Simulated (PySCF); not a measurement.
**CH5N (methylamine) at PBE0/aug-cc-pVDZ**

Aim: the vertical electron affinity of CH5N (methylamine) at PBE0/aug-cc-pVDZ, from 2 runs. 

The results are computed with PySCF 2.14.0.

2 further runs of the same task are left out: 2 set aside as unsound or not needed. Runs told in other sessions of the task aren't counted.

**What was measured.**

NIST CCCBDB quotes, for the gas: dipole moment 1.31 D.

The runs below are set against these values where they give the same quantity.

**1. The system as given**

CH5N: 7 atoms, total charge 0, spin state singlet. As SMILES, `CN`. Geometry: relaxed at PBE0-D4/def2-TZVP.

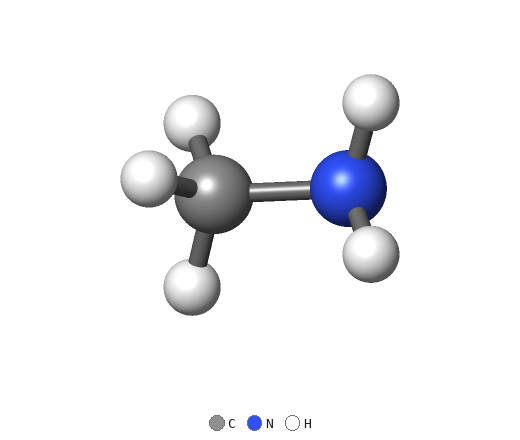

Viewed from a chosen angle; carbon grey, nitrogen blue, hydrogen white.

**2. The energy at PBE0/aug-cc-pVDZ**

The input, run.py:

```python
from pyscf import gto, dft

mol = gto.M(
    atom='''
C     -0.473800    -0.138400    -0.281500
N      0.801600     0.390900     0.170500
H     -0.984400    -0.806400     0.427500
H     -0.327200    -0.690700    -1.212500
H     -1.150500     0.689300    -0.505500
H      1.448000    -0.360600     0.373500
H      0.686300     0.915800     1.027900
''',
    basis='aug-cc-pvdz',
    verbose=4,
    spin=0,
    max_memory=1860,
)

mf = dft.RKS(mol)
mf.xc = 'pbe0'
mf.grids.level = 5
mf.conv_tol = 1e-10
mf.kernel()
if not mf.converged:
    mf = mf.newton().run(mf.mo_coeff, mf.mo_occ)

e_tot = mf.e_tot
print('E = %.10f Eh' % e_tot)
```

On the command line:

```
$ OMP_NUM_THREADS=1 python run.py
```

The program printed:

```text
PySCF version 2.14.0

[INPUT] num. atoms = 7
[INPUT] num. electrons = 18
[INPUT] charge = 0
[INPUT] spin (= nelec alpha-beta = 2S) = 0
[INPUT] symmetry False subgroup None
[INPUT] Mole.unit = angstrom
[INPUT] Symbol           X                Y                Z      unit          X                Y                Z       unit  Magmom
[INPUT]  1 C     -0.473800000000  -0.138400000000  -0.281500000000 AA   -0.895352237819  -0.261538095640  -0.531957904065 Bohr   0.0
[INPUT]  2 N      0.801600000000   0.390900000000   0.170500000000 AA    1.514804461451   0.738693942092   0.322198304238 Bohr   0.0
[INPUT]  3 H     -0.984400000000  -0.806400000000   0.427500000000 AA   -1.860246397022  -1.523875146849   0.807857918252 Bohr   0.0
[INPUT]  4 H     -0.327200000000  -0.690700000000  -1.212500000000 AA   -0.618318387958  -1.305233834237  -2.291292926035 Bohr   0.0
[INPUT]  5 H     -1.150500000000   0.689300000000  -0.505500000000 AA   -2.174129906312   1.302588217663  -0.955256555968 Bohr   0.0
[INPUT]  6 H      1.448000000000  -0.360600000000   0.373500000000 AA    2.736323428370  -0.681435240518   0.705812707525 Bohr   0.0
[INPUT]  7 H      0.686300000000   0.915800000000   1.027900000000 AA    1.296919039289   1.730611184877   1.942449483440 Bohr   0.0

nuclear repulsion = 42.140878618108
number of shells = 41
number of NR pGTOs = 125
number of NR cGTOs = 91
basis = aug-cc-pvdz
ecp = {}

******** <class 'pyscf.dft.rks.RKS'> ********
method = RKS
initial guess = minao
damping factor = 0
level_shift factor = 0
DIIS = <class 'pyscf.scf.diis.CDIIS'>
diis_start_cycle = 1
diis_space = 8
diis_damp = 0
SCF conv_tol = 1e-10
SCF conv_tol_grad = None
SCF max_cycles = 50
direct_scf = True
direct_scf_tol = 1e-13
XC library pyscf.dft.libxc version 7.0.0
    S. Lehtola, C. Steigemann, M. J.T. Oliveira, and M. A.L. Marques.,  SoftwareX 7, 1–5 (2018)
XC functionals = pbe0
radial grids:
    Treutler-Ahlrichs [JCP 102, 346 (1995); DOI:10.1063/1.469408] (M4) radial grids

becke partition: Becke, JCP 88, 2547 (1988); DOI:10.1063/1.454033
pruning grids: <function nwchem_prune>
grids dens level: 5
symmetrized grids: False
atomic radii adjust function: <function treutler_atomic_radii_adjust>
small_rho_cutoff = 0
Set gradient conv threshold to 1e-05
Initial guess from minao.
tot grids = 202792
init E= -95.729064416233
  HOMO = -0.296185103056324  LUMO = -0.0202785384818749  gap/eV = 7.50780
cycle= 1 E= -95.7279000363171  delta_E= 0.00116  |g|= 0.319  |ddm|= 2.95
  HOMO = -0.178385672042943  LUMO = 0.00312605241412856  gap/eV = 4.93919
cycle= 2 E= -95.7136164273592  delta_E= 0.0143  |g|= 0.414  |ddm|= 0.617
  HOMO = -0.252834011361704  LUMO = -0.00289740889702905  gap/eV = 6.80112
cycle= 3 E= -95.7531761796319  delta_E= -0.0396  |g|= 0.0312  |ddm|= 0.318
  HOMO = -0.251019926385275  LUMO = -0.00253303465377508  gap/eV = 6.76167
cycle= 4 E= -95.7533657487425  delta_E= -0.00019  |g|= 0.0114  |ddm|= 0.0312
  HOMO = -0.251575449457193  LUMO = -0.00250229493282328  gap/eV = 6.77763
cycle= 5 E= -95.7533943959478  delta_E= -2.86e-05  |g|= 0.00273  |ddm|= 0.00986
  HOMO = -0.251682673267986  LUMO = -0.00257485704530191  gap/eV = 6.77857
cycle= 6 E= -95.7533961801038  delta_E= -1.78e-06  |g|= 0.000249  |ddm|= 0.00245
  HOMO = -0.251684265611845  LUMO = -0.00256759164174269  gap/eV = 6.77881
cycle= 7 E= -95.7533961976429  delta_E= -1.75e-08  |g|= 4.24e-05  |ddm|= 0.000315
  HOMO = -0.25168826563322  LUMO = -0.00256908396659528  gap/eV = 6.77888
cycle= 8 E= -95.753396198237  delta_E= -5.94e-10  |g|= 5.16e-06  |ddm|= 5.57e-05
  HOMO = -0.25168788566689  LUMO = -0.00256881900551997  gap/eV = 6.77888
cycle= 9 E= -95.7533961982466  delta_E= -9.55e-12  |g|= 9.97e-07  |ddm|= 8.11e-06
  HOMO = -0.251687765437433  LUMO = -0.00256880278202498  gap/eV = 6.77887
Extra cycle  E= -95.7533961982486  delta_E= -2.05e-12  |g|= 5.17e-07  |ddm|= 2.6e-06
converged SCF energy = -95.7533961982486
E = -95.7533961982 Eh
```

Wall time 12 s (1 thread of Arm Neoverse V1, shared host); peak memory 0.43 GiB.

**3. The doublet anion at the same level**

The input, run.py:

```python
from pyscf import gto, dft

mol = gto.M(
    atom='''
C     -0.895352    -0.261538    -0.531958
N      1.514804     0.738694     0.322198
H     -1.860246    -1.523875     0.807858
H     -0.618318    -1.305234    -2.291293
H     -2.174130     1.302588    -0.955257
H      2.736323    -0.681435     0.705813
H      1.296919     1.730611     1.942449
''',
    spin=1,
    basis='aug-cc-pvdz',
    verbose=4,
    unit='bohr',
    charge=-1,
    max_memory=1860,
)

myscf = dft.UKS(mol)
myscf.xc = 'pbe0'
myscf.conv_tol = 1e-10
myscf.grids.level = 5
myscf.kernel()
if not myscf.converged:
    myscf = myscf.newton().run(myscf.mo_coeff, myscf.mo_occ)

e_tot = myscf.e_tot
print(f'total energy: {e_tot:.8f} hartree')
```

On the command line:

```
$ OMP_NUM_THREADS=1 python run.py
```

The program printed:

```text
PySCF version 2.14.0

[INPUT] num. atoms = 7
[INPUT] num. electrons = 19
[INPUT] charge = -1
[INPUT] spin (= nelec alpha-beta = 2S) = 1
[INPUT] symmetry False subgroup None
[INPUT] Mole.unit = bohr
[INPUT] Symbol           X                Y                Z      unit          X                Y                Z       unit  Magmom
[INPUT]  1 C     -0.473799874152  -0.138399949390  -0.281500050767 AA   -0.895352000000  -0.261538000000  -0.531958000000 Bohr   0.0
[INPUT]  2 N      0.801599755810   0.390900030643   0.170499839004 AA    1.514804000000   0.738694000000   0.322198000000 Bohr   0.0
[INPUT]  3 H     -0.984399789905  -0.806399922291   0.427500043259 AA   -1.860246000000  -1.523875000000   0.807858000000 Bohr   0.0
[INPUT]  4 H     -0.327199794702  -0.690700087718  -1.212500039141 AA   -0.618318000000  -1.305234000000  -2.291293000000 Bohr   0.0
[INPUT]  5 H     -1.150500049577   0.689299884818  -0.505500234972 AA   -2.174130000000   1.302588000000  -0.955257000000 Bohr   0.0
[INPUT]  6 H      1.447999773316  -0.360599872723   0.373500154771 AA    2.736323000000  -0.681435000000   0.705813000000 Bohr   0.0
[INPUT]  7 H      0.686299979209   0.915799902167   1.027899744174 AA    1.296919000000   1.730611000000   1.942449000000 Bohr   0.0

nuclear repulsion = 42.1408841119697
number of shells = 41
number of NR pGTOs = 125
number of NR cGTOs = 91
basis = aug-cc-pvdz
ecp = {}

******** <class 'pyscf.dft.uks.UKS'> ********
method = UKS
initial guess = minao
damping factor = 0
level_shift factor = 0
DIIS = <class 'pyscf.scf.diis.CDIIS'>
diis_start_cycle = 1
diis_space = 8
diis_damp = 0
SCF conv_tol = 1e-10
SCF conv_tol_grad = None
SCF max_cycles = 50
direct_scf = True
direct_scf_tol = 1e-13
number electrons alpha = 10  beta = 9
XC library pyscf.dft.libxc version 7.0.0
    S. Lehtola, C. Steigemann, M. J.T. Oliveira, and M. A.L. Marques.,  SoftwareX 7, 1–5 (2018)
XC functionals = pbe0
radial grids:
    Treutler-Ahlrichs [JCP 102, 346 (1995); DOI:10.1063/1.469408] (M4) radial grids

becke partition: Becke, JCP 88, 2547 (1988); DOI:10.1063/1.454033
pruning grids: <function nwchem_prune>
grids dens level: 5
symmetrized grids: False
atomic radii adjust function: <function treutler_atomic_radii_adjust>
small_rho_cutoff = 0
Set gradient conv threshold to 1e-05
tot grids = 202792
init E= -95.7290649164524
[... the frontier-level lines of each cycle are left out ...]


cycle= 1 E= -95.6731882562097  delta_E= 0.0559  |g|= 0.269  |ddm|= 3.26
cycle= 2 E= -95.6489303389249  delta_E= 0.0243  |g|= 0.404  |ddm|=   16
cycle= 3 E= -95.730256792489  delta_E= -0.0813  |g|= 0.0278  |ddm|= 1.18
cycle= 4 E= -95.7311484664258  delta_E= -0.000892  |g|= 0.018  |ddm|= 3.76
cycle= 5 E= -95.7314419268866  delta_E= -0.000293  |g|= 0.00457  |ddm|= 2.04
cycle= 6 E= -95.7315077947557  delta_E= -6.59e-05  |g|= 0.00152  |ddm|= 1.81
cycle= 7 E= -95.7315182988002  delta_E= -1.05e-05  |g|= 0.000513  |ddm|= 0.801
cycle= 8 E= -95.7315202697572  delta_E= -1.97e-06  |g|= 0.000188  |ddm|= 0.34
cycle= 9 E= -95.7315205359675  delta_E= -2.66e-07  |g|= 9.35e-05  |ddm|= 0.101
cycle= 10 E= -95.7315205940663  delta_E= -5.81e-08  |g|= 2.68e-05  |ddm|= 0.0457
cycle= 11 E= -95.7315206055938  delta_E= -1.15e-08  |g|= 1.18e-05  |ddm|= 0.022
cycle= 12 E= -95.7315206070612  delta_E= -1.47e-09  |g|= 5.67e-06  |ddm|= 0.00836
cycle= 13 E= -95.7315206072904  delta_E= -2.29e-10  |g|= 2.57e-06  |ddm|= 0.00314
cycle= 14 E= -95.7315206073403  delta_E= -4.99e-11  |g|= 1.04e-06  |ddm|= 0.00145
Extra cycle  E= -95.731520607348  delta_E= -7.73e-12  |g|= 5.22e-07  |ddm|= 0.000436
converged SCF energy = -95.731520607348  <S^2> = 0.75006147  2S+1 = 2.0000615
total energy: -95.73152061 hartree
```

It took 30 s on 1 thread of Arm Neoverse V1, shared host; peak memory 0.45 GiB.

**4. Outcome**

At PBE0/aug-cc-pVDZ:

| quantity | value |
| --- | --- |
| singlet CH5N: total energy | -95.75340 Eh |
| singlet CH5N: dipole moment | 1.30 D |
| singlet CH5N: HOMO energy | -6.85 eV |
| singlet CH5N: LUMO energy | -0.07 eV |
| singlet CH5N: HOMO–LUMO gap | 6.78 eV |
| doublet anion: total energy | -95.73152 Eh |
| doublet anion: HOMO energy (highest over α and β) | 1.48 eV |
| doublet anion: LUMO energy (lowest over α and β) | 2.50 eV |
| doublet anion: ⟨S²⟩ | 0.750 |
| vertical electron affinity (to the doublet anion) | -0.595 eV |

What this shows: The anion lies 0.60 eV (57.4 kJ/mol) above the neutral: the electron isn't bound at this level, and such a value depends on the basis. At PBE0/aug-cc-pVDZ: Experiment gives 1.31 D for the dipole moment (NIST CCCBDB), so the computed value is 0.01 D (0.8 %) too low. Mulliken charges (doublet anion) run from -0.95 on H3 to +2.89 on C1; in a basis this large or diffuse they mean little. The HOMO (doublet anion) lies at positive energy, 1.48 eV, from the functional's self-interaction, a short basis or an electron that isn't bound; only total energies against the neutral tell.
